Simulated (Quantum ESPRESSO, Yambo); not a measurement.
Two runs on GaN (F-43m).

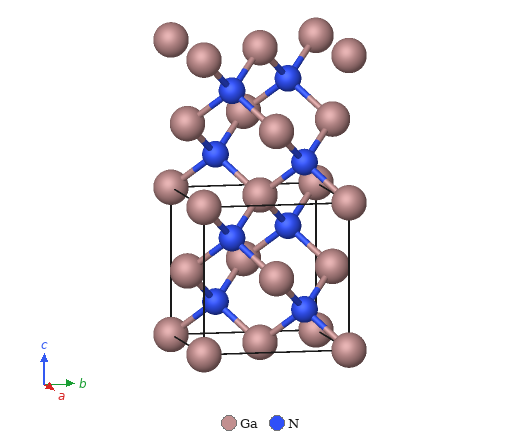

The structure (gallium pink, nitrogen blue). Bonds to atoms that aren't drawn are left out. 1×1×2 conventional cells are drawn. Some periodic images of atoms are drawn too.

```
Ga N
1.0
     0.00000    2.25350    2.25350
     2.25350    0.00000    2.25350
     2.25350    2.25350    0.00000
Ga N
1 1
Cartesian
  0.0000 0.0000 0.0000
  3.3803 3.3803 3.3803
```

The cell and positions are those that the Materials Project relaxed with its own functionals (PBE, PBE+U or r2SCAN), kept fixed. This is not the form that GaN usually takes at ambient conditions.

The first (Yambo, G0W0 on PBE, norm-conserving files, 6×6×6 mesh, 68 bands, screening to 142.9 eV, Godby-Needs plasmon pole) moved the gap on the mesh from 1.76 eV to 2.03 eV.

**Question.** What gap does the second give (Yambo, one-shot Hartree-Fock on PBE, norm-conserving files, 6×6×6 mesh, 68 bands, static)?

8.43 eV, that is +6.40 eV from the first. Without screening, exchange opens the gap far too much.

The norm-conserving file of at least one element keeps a d shell over frozen s and p shells of the same row. Exchange with those shells is missing from the self-energy, an error of 0.3 to 0.9 eV in cases checked, whose sign depends on which edge lies on those atoms.

The many-body steps are scalar-relativistic: spin-orbit coupling is not in them.

Wall times in the study that this comes from, which may hold more runs than are used here (GaN, 2 atoms, cutoff 72 Ry), all on 4 MPI ranks of Arm Neoverse V1, shared host:

| program | run | level | k-mesh | bands | wall time |
| --- | --- | --- | --- | --- | --- |
| Quantum ESPRESSO's pw.x | SCF | PBE | 8×8×8 | – | 4.5 s |
| Quantum ESPRESSO's pw.x | states at fixed density | PBE | 6×6×6 | 155 | 9.8 s |

Each time is that of one step. Some steps read the files of earlier runs, which need not all be listed here.

[Paths, hosts, dates, memory and timing lines, banners, echoed tables and standing remarks are left out of the program output.]

[Logs are printed without paths, hosts, clocks, repeated set-up lines and the standing remarks that a program may print on its own settings, such as how far it seeks lower states.]

[Runs of the session that timed out or met a known fault of the program may be left out.]

[Hosts, paths, dates, database ids (printed as entryN), source tags and the programs' standing remarks are cut or masked in the printed files.]

[This study's Quantum ESPRESSO runs used version 7.5.]
